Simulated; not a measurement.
# Al2O3 (Corundum): how G0W0 depends on its starting point

Aim: G0W0 for Al2O3 (Corundum) on several starting functionals, at one mesh, band count and screening cutoff.

Main program and level: unnamed code; G0W0 on several functionals, plane waves, PAW.

In doubt: masses and optical values from hybrid runs of this build are listed as unsure (step 4), which bears on the screening that GW takes from such a start.

### 1. The starting structure

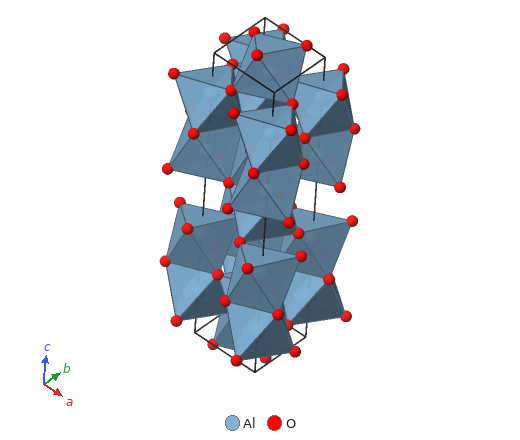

The starting structure, seen slightly off an axis (aluminium light blue, oxygen red). This picture shows the conventional cell, with its axes. Some periodic images of atoms are drawn too.

The cell and positions come from the Crystallography Open Database and are kept as given unless a step says otherwise. The default PAW set here is soft_2. Its files were made with PBE.

### 2. G0W0 on LDA

Now the one-shot GW correction: screening in the RPA, then the self-energy of the levels asked for.

This step: G0W0 on LDA, plane waves, PAW.

The input, input.yaml:

```yaml
crystal:
  lattice:
    - [2.38025, 1.3742379782, 4.3318666667]
    - [-2.38025, 1.3742379782, 4.3318666667]
    - [0.0, -2.7484759565, 4.3318666667]
  atoms:
    - { symbol: Al, position: [0.35216, 0.35216, 0.35216] }
    - { symbol: Al, position: [0.14784, 0.14784, 0.14784] }
    - { symbol: Al, position: [0.64784, 0.64784, 0.64784] }
    - { symbol: Al, position: [0.85216, 0.85216, 0.85216] }
    - { symbol: O, position: [0.55668, 0.94332, 0.25] }
    - { symbol: O, position: [0.25, 0.55668, 0.94332] }
    - { symbol: O, position: [0.94332, 0.25, 0.55668] }
    - { symbol: O, position: [0.44332, 0.05668, 0.75] }
    - { symbol: O, position: [0.75, 0.44332, 0.05668] }
    - { symbol: O, position: [0.05668, 0.75, 0.44332] }
kpoints:
  mp_grid: { grid: [4, 4, 4] }
hamiltonian:
  xc: lda
scf:
  occupations: { method: fixed }
gw:
  n_empty_bands: 354
  ecut_chi: 150.0
  qp_bands: [v3, c3]
  qp_kpoints: band_edges
  screening: { model: contour_deformation }
```

The run is started by

```sh
> dft run input.yaml --threads 3 --pin off --max-ram 64512MiB --backend cuda --events-out ev --progress --plain --runs-dir out --devices 1 --max-vram 24GiB  # rebuilt from the run's record
```

Numbers of over 12 decimals in the logs are rounded to 6 here.

Output:

```text
GPUs: using 1 of 1 available (devices: 1).
Engine: dft, x86_64-unknown-linux-gnu
Pseudopotentials: kind: paw
Pseudopotential: Al, paw, valence charge 3, recommended cutoff 420 eV (normal), Al.paw
Pseudopotential: O, paw, valence charge 6, recommended cutoff 420 eV (normal), O.paw
Functional definition: SPW92
  exchange = slater_x
  correlation = pw_c
device memory: the entry about to start is reckoned to put 1.6 GiB on a device that reports 71.1 GiB free (of which the cap on the GPU budget leaves the run 24.0 GiB)
GPU FFT provider: cuFFT
GPU libraries: cuBLAS 13.8.1, cuFFT 12.4.0, cuSOLVER 12.3.2
Crystal: 10 atoms, lattice volume = 85.018 Å³
Basis set: ecut = 420 eV, 1653 PW (Γ)
Bands: 34, of which v1, the nominal top of the filled ones, is band 24 counted from 1 (23 counted from 0)
Symmetry: 12 space group operations
Space group: R-3c (ITA 167), of the structure as read, at distance tolerance 4.4e-5 Å
k-points: 13 of 64
Non-local potential: Al, projectors of the file, l = 0: 2, l = 1: 2, l = 2: 1
Non-local potential: O, projectors of the file, l = 0: 2, l = 1: 2, l = 2: 1
PAW form: soft (Blöchl's): semilocal exchange-correlation on the pseudo side does not see the compensation charge
PAW frozen core: Al, regenerated for the run's functional, and the local potential with it (the file was generated under x = pbe(κ = 0.804, μ = 0.219515), c = pbe(β = 0.066725))
PAW frozen core: O, regenerated for the run's functional, and the local potential with it (the file was generated under x = pbe(κ = 0.804, μ = 0.219515), c = pbe(β = 0.066725))
PAW one-centre angular grid: Al, 110 points (default); XC on 64 Gauss nodes
PAW one-centre angular grid: O, 110 points (default); XC on 64 Gauss nodes
Initial density: superposition of atomic densities (neutral atoms: chi_scale 0, normalization atom), corrected by the library's trained network
Initial wavefunctions: pseudopotential atomic-orbital guess
GPU buffer pool allocated for 46656 grid points (all kernels)
GPU transforms: local potential and band sums: pruned to the plane-wave sphere, on 36×36×36
Functional: x = slater, c = lda
SCF iter   1: F=—  HF=-5399.892798 eV  |F-HF|=—  |Δ(HF+E_count)|=         —  Δρ=1.72e-2  dr2=2.17e-1  ethr=1.77e-3  ⟨swp⟩=5.2  Hψ=1783  notcnv=0  defer=91
preconditioner: auto → Resta (q_TF=auto, 2.480 Å⁻¹)  ε∞=3.6  [insulator: Δε(μ)=6.017 eV  Ē_g=17.234 eV  n_scr=20 (ndim 8)  ℏωp=27.9 eV  f_vac=0.000  ε∞_Penn≈3.6]
SCF iter   2: F=—  HF=-5399.827198 eV  |F-HF|=—  |Δ(HF+E_count)|=   6.56e-2  Δρ=3.97e-3  dr2=5.30e-3  ethr=4.52e-4  ⟨swp⟩=2.6  Hψ=822  notcnv=0  defer=103
SCF iter   3: F=—  HF=-5399.825666 eV  |F-HF|=—  |Δ(HF+E_count)|=   1.53e-3  Δρ=1.94e-3  dr2=1.66e-3  ethr=1.10e-5  ⟨swp⟩=2.1  Hψ=428  notcnv=0  defer=104
SCF iter   4: F=—  HF=-5399.825046 eV  |F-HF|=—  |Δ(HF+E_count)|=   6.20e-4  Δρ=1.32e-4  dr2=9.08e-6  ethr=3.45e-6  ⟨swp⟩=3.0  Hψ=657  notcnv=0  defer=104
SCF iter   5: F=—  HF=-5399.825044 eV  |F-HF|=—  |Δ(HF+E_count)|=   1.65e-6  Δρ=1.62e-5  dr2=1.38e-7  ethr=1.89e-8  ⟨swp⟩=1.7  Hψ=576  notcnv=0  defer=72
SCF iter   6: F=-5399.825044 eV  HF=-5399.825044 eV  |F-HF|=8.49e-10  |Δ(HF+E_count)|=  6.37e-10  Δρ=2.56e-6  dr2=5.96e-9  ethr=2.08e-10  ⟨swp⟩=10.9  Hψ=2022  notcnv=0
SCF 1 converged in 6 iterations: F = -5399.825044 eV  dr2 = 5.96e-9
  greatest PAW one-centre occupation: 0.853 electrons in one spin orbital (limit 2), on the O atom at site 9 (counted from 0), in its partial waves of l = 0
device memory: the entry about to start is reckoned to put 2.2 GiB on a device that reports 70.0 GiB free (of which the cap on the GPU budget leaves the run 24.0 GiB)
NSCF: frozen V_eff on 13 k-points
the band table was solved once the SCF had ended and its energy, with any forces and stress, was formed, with the checks that follow a solve (1799 applications of the Hamiltonian). They found nothing against the state; the energy, forces and stress were not computed again (output.eigenvalues in the input reference)
device memory: the entry about to start is reckoned to put 4.4 GiB on a device that reports 70.0 GiB free (of which the cap on the GPU budget leaves the run 24.0 GiB)
NSCF: frozen V_eff on 13 k-points
G₀W₀ screening: q 1/13
[... further progress lines ...]
device memory: the entry about to start is reckoned to put 0.5 GiB on a device that reports 73.9 GiB free (of which the cap on the GPU budget leaves the run 24.0 GiB)
NSCF: frozen V_eff on 1 k-points
device memory: the entry about to start is reckoned to put 0.5 GiB on a device that reports 73.9 GiB free (of which the cap on the GPU budget leaves the run 24.0 GiB)
NSCF: frozen V_eff on 1 k-points
device memory: the entry about to start is reckoned to put 0.5 GiB on a device that reports 73.9 GiB free (of which the cap on the GPU budget leaves the run 24.0 GiB)
NSCF: frozen V_eff on 1 k-points
SCF converged after 6 iterations
Free energy (F): -5399.825044 eV
Harris-Foulkes:  -5399.825044 eV  (|F-HF|=8.49e-10)
Internal energy: -5399.825044 eV  (E = F + TS)
E sigma→0 (E₀):  -5399.825044 eV
Fermi energy:    7.394957 eV
--- Per-component energies (eV) ---
  E_band       = 52.334863
  E_kinetic    = 1175.834584
  E_local      = -1977.624725  (includes V_loc(G=0)·N_el)
  E_nonlocal   = 338.482472
  E_hartree    = 724.524735
  E_xc         = -603.899267
  E_vxc        = -691.792695  (∫ρ·V_xc dr)
  E_paw        = -2660.232107  (= ΣΔE_a)
  E_vpaw       = -241.629968  (= ΣTr[D̂ρ^β])
  E_aug_tail   = 0.015437  (compensation charges beyond the density's cutoff)
  E_ewald      = -2397.730569
  E_core_change = 0.804395  (= ΣΔE_core)
  E_smearing   = -0.000000  (= −TS)
  E_closure    = 0.000000  (closes the sum)
  Σ components = -5399.825044   (vs F -5399.825044, Δ=0.00e0)
--- Band table (eV; the first three rows and the last of 13) ---
  k-point 0: bands = [... 20 lower, 6.8974, 7.3544, 7.3544, 7.3950, 13.5550, 16.3737, 17.9133, 18.7442, ... 6 higher]
  k-point 1: bands = [... 20 lower, 6.6263, 6.9451, 7.2431, 7.2833, 14.7885, 17.2537, 17.3574, 17.9528, ... 6 higher]
  k-point 2: bands = [... 20 lower, 6.4772, 6.4772, 7.1213, 7.1213, 16.7026, 16.7026, 16.8739, 16.8739, ... 6 higher]
  k-point 12: bands = [... 20 lower, 7.0116, 7.0116, 7.0116, 7.0116, 15.9473, 15.9473, 18.2123, 18.2123, ... 6 higher]
--- G₀W₀: contour deformation, 6 samples at zero and on the imaginary axis and 2 off it, 64 q-points, 354 empty bands' worth ---
  eigenvalues of the whole cell's RPA ε∞ on this k-mesh (on a slab, of 1 + 4πα/V) = 3.1267, 3.1581, 3.1581; static W/v taken at q = 0 is 0.317639
  bands read: the sum over 378 bands ends inside a degenerate multiplet in 1 slot, whose members it reads at an even weight; the widest, k=12: bands 377 to 380 (counted from 1) at 2/4 each
  gw.qp_kpoints: band_edges: 11 of 13 stored k-points solved, in 1 pass; an edge of the gap read off the rows below is read off those points alone
    valence top: of the k-points left out ik 10 came nearest to being solved in a further pass, in band 24 (counted from 1, as in the quasiparticle table): it holds the edge there only if its correction is more favourable than any solved in that band by at least 0.517 eV; those differ by 0.102 eV
    conduction bottom: of the k-points left out ik 10 came nearest to being solved in a further pass, in band 25 (counted from 1, as in the quasiparticle table): it holds the edge there only if its correction is more favourable than any solved in that band by at least 2.766 eV; those differ by 0.258 eV
    ik  band        ε_KS         Σx   Σc(E_QP)       V_xc       Z   E_QP_lin       E_QP  E_QP is
     0    22      7.3544   -26.9232     4.1732   -21.5166  0.8049     6.1108     6.1210  root
     0    23      7.3544   -26.9232     4.1732   -21.5166  0.8049     6.1108     6.1210  root
     0    24      7.3950   -26.8441     4.1181   -21.5140  0.8056     6.1732     6.1829  root
     0    25     13.5550   -11.5265    -4.0025   -17.0619  0.8476    15.0985    15.0878  root
     0    26     16.3737    -8.0214    -4.4735   -14.1097  0.8533    18.0024    17.9885  root
     0    27     17.9133   -10.1079    -4.7430   -16.9925  0.8435    20.0824    20.0549  root
     1    22      6.9451   -26.4560     4.3022   -20.8375  0.8024     5.6164     5.6288  root
     1    23      7.2431   -26.7404     4.2249   -21.2497  0.8040     5.9663     5.9773  root
     1    24      7.2833   -26.7318     4.1958   -21.2854  0.8043     6.0221     6.0327  root
     1    25     14.7885   -12.0948    -4.0730   -17.8270  0.8407    16.4612    16.4477  root
     1    26     17.2537    -9.5443    -4.6073   -16.0815  0.8469    19.2046    19.1835  root
     1    27     17.3574    -8.7846    -4.5746   -15.1257  0.8457    19.1421    19.1240  root
     2    22      6.4772   -26.0507     4.4000   -20.2542  0.8007     5.0659     5.0807  root
     2    23      7.1213   -26.5391     4.2811   -20.9592  0.8029     5.8106     5.8225  root
     2    24      7.1213   -26.5391     4.2811   -20.9592  0.8029     5.8106     5.8225  root
     2    25     16.7026    -9.8211    -4.4485   -16.0153  0.8416    18.4656    18.4482  root
     2    26     16.7026    -9.8211    -4.4485   -16.0153  0.8416    18.4656    18.4482  root
     2    27     16.8739   -10.1939    -4.5741   -16.6475  0.8440    18.7732    18.7533  root
     3    22      6.7969   -26.2727     4.3783   -20.5392  0.8010     5.4282     5.4418  root
     3    23      7.1287   -26.6008     4.1870   -21.1477  0.8045     5.8516     5.8626  root
     3    24      7.2293   -26.7577     4.2237   -21.2664  0.8040     5.9508     5.9618  root
     3    25     15.0448   -12.0634    -4.1118   -17.8594  0.8397    16.7431    16.7289  root
     3    26     17.3237    -9.6019    -4.6139   -16.1542  0.8466    19.2833    19.2620  root
     3    27     17.3789    -8.7522    -4.5624   -15.0635  0.8447    19.1455    19.1277  root
[...]
9    26     16.7815   -11.7778    -4.5217   -18.2106  0.8340    18.7141    18.6926  root
     9    27     16.9643    -7.5768    -4.4804   -13.7149  0.8511    18.6374    18.6220  root
    12    22      7.0116   -26.6748     4.2631   -21.1178  0.8034     5.7061     5.7177  root
    12    23      7.0116   -26.6748     4.2631   -21.1178  0.8034     5.7061     5.7177  root
    12    24      7.0116   -26.6748     4.2631   -21.1178  0.8034     5.7061     5.7177  root
    12    25     15.9473   -10.5824    -4.3513   -16.6411  0.8415    17.6704    17.6546  root
    12    26     15.9473   -10.5824    -4.3513   -16.6411  0.8415    17.6704    17.6546  root
    12    27     18.2123    -7.1914    -4.7051   -13.6995  0.8540    20.0344    20.0153  root
```

Elapsed: 9.8 s, on 1 × NVIDIA H100 80GB HBM3 (shared by 3 runs) with 3 threads of AMD EPYC 7R13 (Zen 3), shared host; peak memory 1.5 GiB.

Numbers from this step:

```
bands summed                                 : 378
RPA ε∞ on this mesh (eigenvalues)            : 3.127, 3.158, 3.158
plane waves in the screening matrix          : 339
q-points in the mesh                         : 64
G0W0 gap on the mesh                         : 8.905 eV
k of the valence top                         : 0, 0, 0
k of the conduction bottom                   : 0, 0, 0
starting gap on the mesh                     : 6.160 eV
Z at the valence top                         : 0.8056
Z at the conduction bottom                   : 0.8476
least direct G0W0 gap on the computed points : 8.905 eV
```

The gap on the mesh goes from 6.16 eV to 8.90 eV, a correction of +2.74 eV. Between the two edge states, bare exchange in place of the xc potential would open the gap by 10.87 eV, and correlation takes back 8.12 eV.

### 3. G0W0 on PBE

The same correction from a different start measures what one shot leaves open.

This step: G0W0 on PBE, plane waves, PAW.

input.yaml, as its differences from that of step 2:

```diff
@@ -19,3 +19,3 @@
 hamiltonian:
-  xc: lda
+  xc: pbe
 scf:
```

Output:

```text
GPUs: using 1 of 1 available (devices: 1).
[...]
GPU FFT provider: cuFFT
GPU libraries: cuBLAS 13.8.1, cuFFT 12.4.0, cuSOLVER 12.3.2
Crystal: 10 atoms, lattice volume = 85.018 Å³
Basis set: ecut = 420 eV, 1653 PW (Γ)
Bands: 34, of which v1, the nominal top of the filled ones, is band 24 counted from 1 (23 counted from 0)
Symmetry: 12 space group operations
[...]
k-points: 13 of 64
[...]
GPU buffer pool allocated for 46656 grid points (all kernels)
[...]
SCF iter   1: F=—  HF=-5569.548618 eV  |F-HF|=—  |Δ(HF+E_count)|=         —  Δρ=1.69e-3  dr2=1.16e-3  ethr=1.77e-3  ⟨swp⟩=5.3  Hψ=1777  notcnv=0  defer=87
[...]
SCF iter   6: F=-5569.550833 eV  HF=-5569.550833 eV  |F-HF|=1.32e-9  |Δ(HF+E_count)|=   2.51e-9  Δρ=2.09e-6  dr2=2.10e-9  ethr=6.81e-11  ⟨swp⟩=10.0  Hψ=2376  notcnv=0
SCF 1 converged in 6 iterations: F = -5569.550833 eV  dr2 = 2.10e-9
[...]
NSCF: frozen V_eff on 13 k-points
[...]
G₀W₀ screening: q 1/13
[... further progress lines ...]
[...]
SCF converged after 6 iterations
Free energy (F): -5569.550833 eV
[...]
Internal energy: -5569.550833 eV  (E = F + TS)
E sigma→0 (E₀):  -5569.550833 eV
Fermi energy:    7.750965 eV
[...]
--- Band table (eV; the first three rows and the last of 13) ---
  k-point 0: bands = [... 20 lower, 7.2534, 7.7066, 7.7066, 7.7510, 13.9678, 16.9106, 18.5127, 19.2898, ... 6 higher]
  k-point 1: bands = [... 20 lower, 6.9864, 7.3014, 7.5967, 7.6382, 15.2220, 17.8162, 17.9062, 18.5498, ... 6 higher]
  k-point 2: bands = [... 20 lower, 6.8416, 6.8416, 7.4771, 7.4771, 17.2217, 17.2217, 17.4052, 17.4052, ... 6 higher]
  k-point 12: bands = [... 20 lower, 7.3684, 7.3684, 7.3684, 7.3684, 16.4293, 16.4293, 18.8590, 18.8590, ... 6 higher]
[...]
0    22      7.7066   -26.9900     4.2029   -21.3928  0.8070     6.2994     6.3123  root
     0    23      7.7066   -26.9900     4.2029   -21.3928  0.8070     6.2994     6.3123  root
     0    24      7.7510   -26.9138     4.1499   -21.3873  0.8077     6.3619     6.3744  root
     0    25     13.9678   -11.3835    -3.9311   -16.6328  0.8504    15.2936    15.2860  root
     0    26     16.9106    -7.9116    -4.3736   -13.5347  0.8556    18.1681    18.1601  root
     0    27     18.5127   -10.0280    -4.6220   -16.4078  0.8458    20.2882    20.2705  root
     1    22      7.3014   -26.5359     4.3385   -20.7076  0.8045     5.7957     5.8116  root
     1    23      7.5967   -26.8143     4.2568   -21.1261  0.8061     6.1512     6.1653  root
[...]
12    24      7.3684   -26.7487     4.2949   -20.9898  0.8056     5.8894     5.9044  root
    12    25     16.4293   -10.5419    -4.2579   -16.2397  0.8439    17.8801    17.8692  root
    12    26     16.4293   -10.5419    -4.2579   -16.2397  0.8439    17.8801    17.8692  root
    12    27     18.8590    -7.1141    -4.5791   -13.0268  0.8560    20.2026    20.1926  root
```

It took 19 s on 1 × NVIDIA H100 80GB HBM3 (shared by 3 runs) with 3 threads; peak memory 1.5 GiB.

Numbers from this step:

* bands summed: 378
* RPA ε∞ on this mesh (eigenvalues): 3.063, 3.091, 3.091
* plane waves in the screening matrix: 339
* q-points in the mesh: 64
* G0W0 gap on the mesh: 8.912 eV
* k of the valence top: 0, 0, 0
* k of the conduction bottom: 0, 0, 0
* starting gap on the mesh: 6.217 eV
* Z at the valence top: 0.8077
* Z at the conduction bottom: 0.8504
* least direct G0W0 gap on the computed points: 8.912 eV

Against the run with 4×4×4 mesh, 354 empty bands, screening to 150 eV on LDA, the gap moves by +0.007 eV, while the start moved by +0.06 eV.

### 4. G0W0 on HSE06

This step: G0W0 on HSE06, plane waves, PAW.

input.yaml, as its differences from that of step 3:

```diff
@@ -19,3 +19,3 @@
 hamiltonian:
-  xc: pbe
+  xc: hse06
 scf:
```

Output:

```text
GPUs: using 1 of 1 available (devices: 1).
[...]
davidson cushion auto → on  (no smearing: the cushion is to keep the highest requested band from converging to the state above it; pin scf.eigensolver.cushion to override)
[...]
GPU FFT provider: cuFFT
GPU libraries: cuBLAS 13.8.1, cuFFT 12.4.0, cuSOLVER 12.3.2
Crystal: 10 atoms, lattice volume = 85.018 Å³
Basis set: ecut = 420 eV, 1653 PW (Γ)
[...]
1    22      5.9524   -26.5686     3.8773   -22.0488  0.8298     5.3078     5.3099  root
     1    23      6.2831   -26.8302     3.8056   -22.4174  0.8313     5.6741     5.6759  root
[...]
12    24      6.0374   -26.7573     3.8335   -22.2943  0.8309     5.4060     5.4080  root
    12    25     17.1011    -9.9867    -4.0091   -15.0859  0.8656    18.1958    18.1912  root
    12    26     17.1011    -9.9867    -4.0091   -15.0859  0.8656    18.1958    18.1912  root
    12    27     19.5536    -6.8958    -4.2567   -12.1355  0.8756    20.5405    20.5365  root
[key lines of the parts left out:]
Free energy (F): -5570.993534 eV
Fermi energy:    6.471765 eV
```

It took 39 s on 1 × NVIDIA H100 80GB HBM3 (shared by 3 runs) with 3 threads; peak memory 1.9 GiB.

This step gave:

```yaml
bands_summed: 378
rpa_eps_infinity_on_this_mesh_eigenvalues: 2.697, 2.716, 2.716
plane_waves_in_the_screening_matrix: 339
g0w0_gap_on_the_mesh: 9.710 eV
k_of_the_valence_top: 0, 0, 0
k_of_the_conduction_bottom: 0, 0, 0
starting_gap_on_the_mesh: 8.080 eV
least_direct_g0w0_gap_on_the_computed_points: 9.710 eV
```

Against the run with 4×4×4 mesh, 354 empty bands, screening to 150 eV on PBE, the gap moves by +0.80 eV, while the start moved by +1.86 eV.

### 5. The starts together

All on the 4×4×4 mesh with 354 empty bands and screening to 150 eV. Times are wall times on 1 × NVIDIA H100 80GB HBM3 (shared by 3 runs) with 3 threads of AMD EPYC 7R13 (Zen 3), shared host, good to a factor of about two.

```
start  starting gap (eV)  shift (eV)  G0W0 gap (eV)  RPA ε∞ (harmonic mean)  Z (valence, conduction)   time
  LDA               6.16       +2.74           8.90                    3.15               0.81, 0.85  9.8 s
  PBE               6.22       +2.69           8.91                    3.08               0.81, 0.85   19 s
HSE06               8.08       +1.63           9.71                    2.71               0.83, 0.87   39 s
```

How the two edges are built up, in eV (the quasiparticle level is the starting level plus Σx plus Σc less Vxc):

| run | edge | start | Σx | Σc | Vxc | Z | QP |
| --- | --- | --- | --- | --- | --- | --- | --- |
| LDA | valence top | 7.39 | -26.84 | 4.12 | -21.51 | 0.81 | 6.18 |
| LDA | conduction bottom | 13.55 | -11.53 | -4.00 | -17.06 | 0.85 | 15.09 |
| PBE | valence top | 7.75 | -26.91 | 4.15 | -21.39 | 0.81 | 6.37 |
| PBE | conduction bottom | 13.97 | -11.38 | -3.93 | -16.63 | 0.85 | 15.29 |
| HSE06 | valence top | 6.47 | -26.95 | 3.72 | -22.65 | 0.83 | 5.90 |
| HSE06 | conduction bottom | 14.55 | -10.94 | -3.76 | -15.75 | 0.87 | 15.61 |

For a hybrid start, Vxc holds its share of exact exchange.

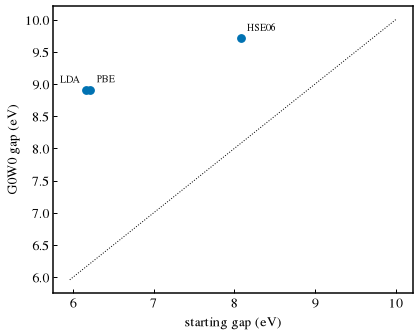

G0W0 gap against starting gap; on the dotted line the correction would vanish.

### 6. What came out

| Quantity | Value |
| --- | --- |
| G0W0@LDA | 8.90 eV (start 6.16 eV) |
| G0W0@PBE | 8.91 eV (start 6.22 eV) |
| G0W0@HSE06 | 9.71 eV (start 8.08 eV) |
| known limits | not at the basis limit |

The starting gaps span 1.92 eV and the G0W0 gaps 0.81 eV. Between LDA and HSE06, 0.81 eV of the 1.92 eV survives, 42 %. HSE06 screens less than LDA (ε∞ 2.71 against 3.15). Of the 0.81 eV by which its G0W0 gap is higher, the correlation part gives +0.64 eV, and exchange with the one-particle terms, which follow the orbitals, +0.17 eV. The smallest correction, +1.63 eV, is on HSE06, the start nearest to reproducing itself. Bands and cutoff are finite, so the gap is not at the basis limit. The miss can reach some tenths of an eV and take either sign; the mesh is an error of its own.

[Paths, hosts, dates, memory and timing lines, banners, echoed tables and standing remarks are left out of the program output.]

[Logs are printed without paths, hosts, clocks, repeated set-up lines and the standing remarks that a program may print on its own settings, such as how far it seeks lower states.]

[Runs of the session that timed out or met a known fault of the program may be left out.]

[Cells called generated may have been cut or substituted from an entry of the Crystallography Open Database or the Materials Project.]

[Hosts, paths, dates, database ids (printed as entryN), source tags and the programs' standing remarks are cut or masked in the printed files.]
